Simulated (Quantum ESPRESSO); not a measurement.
# Band structure of PbI₂

PbI₂ (space group P3̄m1, No. 164), a = 4.555 Å and c = 6.977 Å. The bands below were computed with PBE in Quantum ESPRESSO (a plane-wave cutoff of 1034 eV). Dots are the computed points. Zero is the top of the valence band.

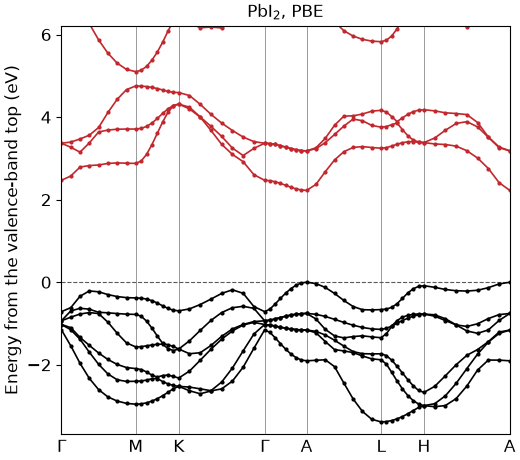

Both band edges lie at A on this path. The smallest gap on the path, 2.22 eV, is a vertical one to within 0.01 eV. The uppermost set of filled bands, six in number, spans 3.4 eV on these lines. PBE as a rule gives too small a gap, so the measured one is probably larger. Spin–orbit coupling is left out; with Pb and I in the crystal it would split and shift some of these bands, gaps included.

```
point  highest filled (eV)  lowest empty (eV)  difference (eV)
    Γ                −0.71               2.47             3.18
    M                −0.38               2.88             3.26
    K                −0.69               4.32             5.01
    A                 0.00               2.22             2.22
    L                −0.66               3.25             3.91
    H                −0.09               3.38             3.47
```

Measured cost of this study's runs, whether or not they are used above (Quantum ESPRESSO's pw.x, PBE, PbI2, 3 atoms, cutoff 76 Ry), all on 4 MPI ranks of Arm Neoverse V2, shared host:

| run | k-mesh | wall time |
| --- | --- | --- |
| SCF | 6×6×4 | 35 s |
| bands at fixed density | – | 24 s |

Each time is that of one step. Some steps read the files of earlier runs, which need not all be listed here.

[This study's Quantum ESPRESSO runs used version 7.5.]
